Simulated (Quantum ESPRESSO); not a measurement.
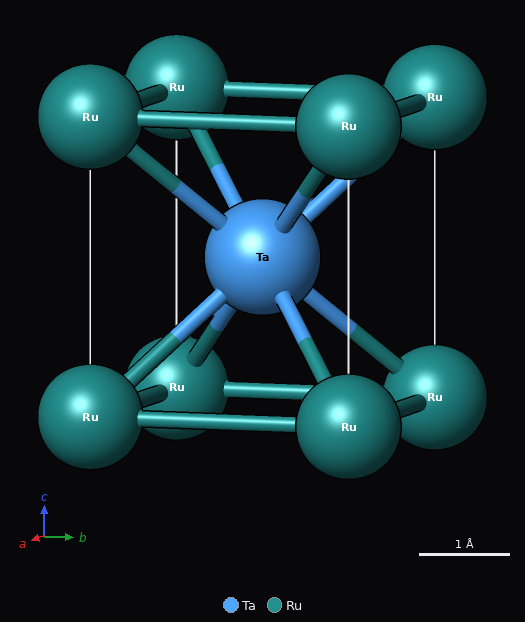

**Figure 1.** The structure (ball-and-stick view of the cell of the calculation, seen slightly off an axis). An atom can appear more than once, as a periodic image. Near neighbours in the periodic cell (some may lie outside the picture): Ta has 8 Ru at 2.74 Å and 4 Ta at 3.05 Å; Ru has 4 Ru at 3.05 Å and 8 Ta at 2.74 Å.

**Band-structure run of TaRu (part 1 of 3)**

- system: TaRu (P4/mmm, 2 atoms in the cell)
- method: Kohn-Sham DFT of a periodic cell, PBEsol, PseudoDojo 0.4.1 SR PBE standard, no spin polarisation (Quantum ESPRESSO 7.5)

The structure derives from an entry of the Crystallography Open Database.

### The input
```
&CONTROL
  calculation = 'scf'
  prefix = 'pwscf'
  outdir = './tmp'
  pseudo_dir = './pseudo'
  tprnfor = .true.
  tstress = .true.
  disk_io = 'low'
/
&SYSTEM
  ibrav = 0
  celldm(1) = 8
  nat = 2
  ntyp = 2
  ecutwfc = 84
  nbnd = 22
  input_dft = 'pbesol'
  occupations = 'smearing'
  smearing = 'fd'
  degauss = 0.00367493
/
&ELECTRONS
  conv_thr = 4d-10
  electron_maxstep = 120
  mixing_beta = 0.5
/
ATOMIC_SPECIES
Ta   180.9479 Ta.upf
Ru   101.0700 Ru.upf
CELL_PARAMETERS alat
  0.7211667323103   0.0000000000000   0.0000000000000
  0.0000000000000   0.7211667323103   0.0000000000000
  0.0000000000000   0.0000000000000   0.8005352295446
ATOMIC_POSITIONS crystal
Ta     0.5000000000    0.5000000000    0.5000000000
Ru     0.0000000000    0.0000000000    0.0000000000
K_POINTS automatic
9 9 8 0 0 0
```

### File pp_density.in
```
&INPUTPP
  prefix = 'pwscf'
  outdir = './tmp'
  filplot = 'density.dat'
  plot_num = 0
/
&PLOT
  nfile = 1
  filepp(1) = 'density.dat'
  iflag = 3
  output_format = 6
  fileout = 'density.cube'
/
```

### File pp_potential.in
```
&INPUTPP
  prefix = 'pwscf'
  outdir = './tmp'
  filplot = 'potential.dat'
  plot_num = 11
/
&PLOT
  nfile = 1
  filepp(1) = 'potential.dat'
  iflag = 3
  output_format = 6
  fileout = 'potential.cube'
/
```

### File pp_elf.in
```
&INPUTPP
  prefix = 'pwscf'
  outdir = './tmp'
  filplot = 'elf.dat'
  plot_num = 8
/
&PLOT
  nfile = 1
  filepp(1) = 'elf.dat'
  iflag = 3
  output_format = 6
  fileout = 'elf.cube'
/
```

### File bands.in
```
&CONTROL
  calculation = 'bands'
  prefix = 'pwscf'
  outdir = './tmp'
  pseudo_dir = './pseudo'
  disk_io = 'low'
  verbosity = 'high'
/
&SYSTEM
  ibrav = 0
  celldm(1) = 8
  nat = 2
  ntyp = 2
  ecutwfc = 84
  nbnd = 22
  input_dft = 'pbesol'
  occupations = 'smearing'
  smearing = 'fd'
  degauss = 0.00367493
/
&ELECTRONS
  conv_thr = 1d-08
  electron_maxstep = 120
  mixing_beta = 0.5
  diago_full_acc = .true.
  startingwfc = 'random'
/
ATOMIC_SPECIES
Ta   180.9479 Ta.upf
Ru   101.0700 Ru.upf
CELL_PARAMETERS alat
  0.7211667323103   0.0000000000000   0.0000000000000
  0.0000000000000   0.7211667323103   0.0000000000000
  0.0000000000000   0.0000000000000   0.8005352295446
ATOMIC_POSITIONS crystal
Ta     0.5000000000    0.5000000000    0.5000000000
Ru     0.0000000000    0.0000000000    0.0000000000
K_POINTS crystal
60
 0.0000000000  0.0000000000  0.0000000000 1
 0.0000000000  0.1000000000  0.0000000000 1
 0.0000000000  0.2000000000  0.0000000000 1
 0.0000000000  0.3000000000  0.0000000000 1
 0.0000000000  0.4000000000  0.0000000000 1
 0.0000000000  0.5000000000  0.0000000000 1
 0.1000000000  0.5000000000  0.0000000000 1
 0.2000000000  0.5000000000  0.0000000000 1
 0.3000000000  0.5000000000  0.0000000000 1
 0.4000000000  0.5000000000  0.0000000000 1
 0.5000000000  0.5000000000  0.0000000000 1
 0.4375000000  0.4375000000  0.0000000000 1
 0.3750000000  0.3750000000  0.0000000000 1
 0.3125000000  0.3125000000  0.0000000000 1
 0.2500000000  0.2500000000  0.0000000000 1
 0.1875000000  0.1875000000  0.0000000000 1
 0.1250000000  0.1250000000  0.0000000000 1
 0.0625000000  0.0625000000  0.0000000000 1
 0.0000000000  0.0000000000  0.0000000000 1
 0.0000000000  0.0000000000  0.1000000000 1
 0.0000000000  0.0000000000  0.2000000000 1
 0.0000000000  0.0000000000  0.3000000000 1
 0.0000000000  0.0000000000  0.4000000000 1
 0.0000000000  0.0000000000  0.5000000000 1
 0.0000000000  0.0833333333  0.5000000000 1
 0.0000000000  0.1666666667  0.5000000000 1
 0.0000000000  0.2500000000  0.5000000000 1
 0.0000000000  0.3333333333  0.5000000000 1
 0.0000000000  0.4166666667  0.5000000000 1
 0.0000000000  0.5000000000  0.5000000000 1
 0.0833333333  0.5000000000  0.5000000000 1
 0.1666666667  0.5000000000  0.5000000000 1
 0.2500000000  0.5000000000  0.5000000000 1
 0.3333333333  0.5000000000  0.5000000000 1
 0.4166666667  0.5000000000  0.5000000000 1
 0.5000000000  0.5000000000  0.5000000000 1
 0.4500000000  0.4500000000  0.5000000000 1
 0.4000000000  0.4000000000  0.5000000000 1
 0.3500000000  0.3500000000  0.5000000000 1
 0.3000000000  0.3000000000  0.5000000000 1
 0.2500000000  0.2500000000  0.5000000000 1
 0.2000000000  0.2000000000  0.5000000000 1
 0.1500000000  0.1500000000  0.5000000000 1
 0.1000000000  0.1000000000  0.5000000000 1
 0.0500000000  0.0500000000  0.5000000000 1
 0.0000000000  0.0000000000  0.5000000000 1
 0.0000000000  0.5000000000  0.0000000000 1
 0.0000000000  0.5000000000  0.0833333333 1
 0.0000000000  0.5000000000  0.1666666667 1
 0.0000000000  0.5000000000  0.2500000000 1
 0.0000000000  0.5000000000  0.3333333333 1
 0.0000000000  0.5000000000  0.4166666667 1
 0.0000000000  0.5000000000  0.5000000000 1
 0.5000000000  0.5000000000  0.0000000000 1
 0.5000000000  0.5000000000  0.0833333333 1
 0.5000000000  0.5000000000  0.1666666667 1
 0.5000000000  0.5000000000  0.2500000000 1
 0.5000000000  0.5000000000  0.3333333333 1
 0.5000000000  0.5000000000  0.4166666667 1
 0.5000000000  0.5000000000  0.5000000000 1
```

Run as:
```bash
OMP_NUM_THREADS=1 mpirun -n 2 pw.x -nk 2 -in pw.in > pw.out
OMP_NUM_THREADS=1 mpirun -n 1 pp.x -in pp_density.in > pp_density.out
OMP_NUM_THREADS=1 mpirun -n 1 pp.x -in pp_potential.in > pp_potential.out
OMP_NUM_THREADS=1 mpirun -n 1 pp.x -in pp_elf.in > pp_elf.out
OMP_NUM_THREADS=1 mpirun -n 2 pw.x -nk 2 -in bands.in > bands.out
```

### The program's output
```
This program is part of the open-source Quantum ESPRESSO suite
     for quantum simulation of materials; please cite
         "P. Giannozzi et al., J. Phys.:Condens. Matter 21 395502 (2009);
         "P. Giannozzi et al., J. Phys.:Condens. Matter 29 465901 (2017);
         "P. Giannozzi et al., J. Chem. Phys. 152 154105 (2020);
          URL
     in publications or presentations arising from this work. More details at

     IMPORTANT: XC functional enforced from input :
     Exchange-correlation= PBESOL
                           (   1   4  10   8   0   0   0)
     Any further DFT definition will be discarded
     Please, verify this is what you really want

     Message from routine setup:
     using ibrav=0 with symmetry is DISCOURAGED, use correct ibrav instead

     K-points division:     npool     =       2
     Subspace diagonalization in iterative solution of the eigenvalue problem:
     a serial algorithm will be used

     G-vector sticks info
     --------------------
     sticks:   dense  smooth     PW     G-vecs:    dense   smooth      PW
     Sum         885     885    261                22161    22161    3577

     Using Slab Decomposition

     bravais-lattice index     =            0
     lattice parameter (alat)  =       8.0000  a.u.
     unit-cell volume          =     213.1679 (a.u.)^3
     number of atoms/cell      =            2
     number of atomic types    =            2
     number of electrons       =        29.00
     number of Kohn-Sham states=           22
     kinetic-energy cutoff     =      84.0000  Ry
     charge density cutoff     =     336.0000  Ry
     scf convergence threshold =      4.0E-10
     mixing beta               =       0.5000
     number of iterations used =            8  plain     mixing
     Exchange-correlation= PBESOL
                           (   1   4  10   8   0   0   0)

     celldm(1)=   8.000000  celldm(2)=   0.000000  celldm(3)=   0.000000
     celldm(4)=   0.000000  celldm(5)=   0.000000  celldm(6)=   0.000000

     crystal axes: (cart. coord. in units of alat)
               a(1) = (   0.721167   0.000000   0.000000 )
               a(2) = (   0.000000   0.721167   0.000000 )
               a(3) = (   0.000000   0.000000   0.800535 )

     reciprocal axes: (cart. coord. in units 2 pi/alat)
               b(1) = (  1.386642  0.000000  0.000000 )
               b(2) = (  0.000000  1.386642  0.000000 )
               b(3) = (  0.000000  0.000000  1.249164 )

     PseudoPot. # 1 for Ta read from file:
     Ta.upf
     Pseudo is Norm-conserving + core correction, Zval = 13.0
     Generated using ONCVPSP code by D. R. Hamann
     Using radial grid of 1450 points,  8 beta functions with:
                l(1) =   0
                l(2) =   0
                l(3) =   1
                l(4) =   1
                l(5) =   2
                l(6) =   2
                l(7) =   3
                l(8) =   3

     PseudoPot. # 2 for Ru read from file:
     Ru.upf
     Pseudo is Norm-conserving + core correction, Zval = 16.0
     Generated using ONCVPSP code by D. R. Hamann
     Using radial grid of 1584 points,  6 beta functions with:
                l(1) =   0
                l(2) =   0
                l(3) =   1
                l(4) =   1
                l(5) =   2
                l(6) =   2

     atomic species   valence    mass     pseudopotential
     Ta               13.00   180.94790     Ta( 1.00)
     Ru               16.00   101.07000     Ru( 1.00)

     16 Sym. Ops., with inversion, found

   Cartesian axes

     site n.     atom                  positions (alat units)
         1        Ta     tau(   1) = (   0.3605834   0.3605834   0.4002676  )
         2        Ru     tau(   2) = (   0.0000000   0.0000000   0.0000000  )

     number of k points=    75  Fermi-Dirac smearing, width (Ry)=  0.0037
                       cart. coord. in units 2pi/alat
        k(    1) = (   0.0000000   0.0000000   0.0000000), wk =   0.0030864
        k(    2) = (   0.0000000   0.0000000   0.1561455), wk =   0.0061728
        k(    3) = (   0.0000000   0.0000000   0.3122911), wk =   0.0061728
        k(    4) = (   0.0000000   0.0000000   0.4684366), wk =   0.0061728
        k(    5) = (   0.0000000   0.0000000  -0.6245821), wk =   0.0030864
        k(    6) = (   0.0000000   0.1540713   0.0000000), wk =   0.0123457
        k(    7) = (   0.0000000   0.1540713   0.1561455), wk =   0.0246914
        k(    8) = (   0.0000000   0.1540713   0.3122911), wk =   0.0246914
        k(    9) = (   0.0000000   0.1540713   0.4684366), wk =   0.0246914
        k(   10) = (   0.0000000   0.1540713  -0.6245821), wk =   0.0123457
        k(   11) = (   0.0000000   0.3081426   0.0000000), wk =   0.0123457
        k(   12) = (   0.0000000   0.3081426   0.1561455), wk =   0.0246914
        k(   13) = (   0.0000000   0.3081426   0.3122911), wk =   0.0246914
        k(   14) = (   0.0000000   0.3081426   0.4684366), wk =   0.0246914
        k(   15) = (   0.0000000   0.3081426  -0.6245821), wk =   0.0123457
        k(   16) = (   0.0000000   0.4622140   0.0000000), wk =   0.0123457
        k(   17) = (   0.0000000   0.4622140   0.1561455), wk =   0.0246914
        k(   18) = (   0.0000000   0.4622140   0.3122911), wk =   0.0246914
        k(   19) = (   0.0000000   0.4622140   0.4684366), wk =   0.0246914
        k(   20) = (   0.0000000   0.4622140  -0.6245821), wk =   0.0123457
        k(   21) = (   0.0000000   0.6162853   0.0000000), wk =   0.0123457
        k(   22) = (   0.0000000   0.6162853   0.1561455), wk =   0.0246914
        k(   23) = (   0.0000000   0.6162853   0.3122911), wk =   0.0246914
        k(   24) = (   0.0000000   0.6162853   0.4684366), wk =   0.0246914
        k(   25) = (   0.0000000   0.6162853  -0.6245821), wk =   0.0123457
        k(   26) = (   0.1540713   0.1540713   0.0000000), wk =   0.0123457
        k(   27) = (   0.1540713   0.1540713   0.1561455), wk =   0.0246914
        k(   28) = (   0.1540713   0.1540713   0.3122911), wk =   0.0246914
        k(   29) = (   0.1540713   0.1540713   0.4684366), wk =   0.0246914
        k(   30) = (   0.1540713   0.1540713  -0.6245821), wk =   0.0123457
        k(   31) = (   0.1540713   0.3081426   0.0000000), wk =   0.0246914
        k(   32) = (   0.1540713   0.3081426   0.1561455), wk =   0.0493827
        k(   33) = (   0.1540713   0.3081426   0.3122911), wk =   0.0493827
        k(   34) = (   0.1540713   0.3081426   0.4684366), wk =   0.0493827
        k(   35) = (   0.1540713   0.3081426  -0.6245821), wk =   0.0246914
        k(   36) = (   0.1540713   0.4622140   0.0000000), wk =   0.0246914
        k(   37) = (   0.1540713   0.4622140   0.1561455), wk =   0.0493827
        k(   38) = (   0.1540713   0.4622140   0.3122911), wk =   0.0493827
        k(   39) = (   0.1540713   0.4622140   0.4684366), wk =   0.0493827
        k(   40) = (   0.1540713   0.4622140  -0.6245821), wk =   0.0246914
        k(   41) = (   0.1540713   0.6162853   0.0000000), wk =   0.0246914
        k(   42) = (   0.1540713   0.6162853   0.1561455), wk =   0.0493827
        k(   43) = (   0.1540713   0.6162853   0.3122911), wk =   0.0493827
        k(   44) = (   0.1540713   0.6162853   0.4684366), wk =   0.0493827
        k(   45) = (   0.1540713   0.6162853  -0.6245821), wk =   0.0246914
        k(   46) = (   0.3081426   0.3081426   0.0000000), wk =   0.0123457
        k(   47) = (   0.3081426   0.3081426   0.1561455), wk =   0.0246914
        k(   48) = (   0.3081426   0.3081426   0.3122911), wk =   0.0246914
        k(   49) = (   0.3081426   0.3081426   0.4684366), wk =   0.0246914
        k(   50) = (   0.3081426   0.3081426  -0.6245821), wk =   0.0123457
        k(   51) = (   0.3081426   0.4622140   0.0000000), wk =   0.0246914
        k(   52) = (   0.3081426   0.4622140   0.1561455), wk =   0.0493827
        k(   53) = (   0.3081426   0.4622140   0.3122911), wk =   0.0493827
        k(   54) = (   0.3081426   0.4622140   0.4684366), wk =   0.0493827
        k(   55) = (   0.3081426   0.4622140  -0.6245821), wk =   0.0246914
        k(   56) = (   0.3081426   0.6162853   0.0000000), wk =   0.0246914
        k(   57) = (   0.3081426   0.6162853   0.1561455), wk =   0.0493827
        k(   58) = (   0.3081426   0.6162853   0.3122911), wk =   0.0493827
        k(   59) = (   0.3081426   0.6162853   0.4684366), wk =   0.0493827
        k(   60) = (   0.3081426   0.6162853  -0.6245821), wk =   0.0246914
        k(   61) = (   0.4622140   0.4622140   0.0000000), wk =   0.0123457
        k(   62) = (   0.4622140   0.4622140   0.1561455), wk =   0.0246914
        k(   63) = (   0.4622140   0.4622140   0.3122911), wk =   0.0246914
        k(   64) = (   0.4622140   0.4622140   0.4684366), wk =   0.0246914
        k(   65) = (   0.4622140   0.4622140  -0.6245821), wk =   0.0123457
        k(   66) = (   0.4622140   0.6162853   0.0000000), wk =   0.0246914
        k(   67) = (   0.4622140   0.6162853   0.1561455), wk =   0.0493827
        k(   68) = (   0.4622140   0.6162853   0.3122911), wk =   0.0493827
        k(   69) = (   0.4622140   0.6162853   0.4684366), wk =   0.0493827
        k(   70) = (   0.4622140   0.6162853  -0.6245821), wk =   0.0246914
        k(   71) = (   0.6162853   0.6162853   0.0000000), wk =   0.0123457
        k(   72) = (   0.6162853   0.6162853   0.1561455), wk =   0.0246914
        k(   73) = (   0.6162853   0.6162853   0.3122911), wk =   0.0246914
        k(   74) = (   0.6162853   0.6162853   0.4684366), wk =   0.0246914
        k(   75) = (   0.6162853   0.6162853  -0.6245821), wk =   0.0123457

     Dense  grid:    22161 G-vectors     FFT dimensions: (  36,  36,  40)

     Initial potential from superposition of free atoms

     starting charge      28.9983, renormalised to      29.0000
     Starting wfcs are   20 randomized atomic wfcs +    2 random wfcs

     Self-consistent Calculation
```

Time and hardware: the PBEsol band structure behind this (2 atoms in its input) took 59 s of wall time on 2 MPI ranks of Arm Neoverse V2. The host was shared with other jobs.
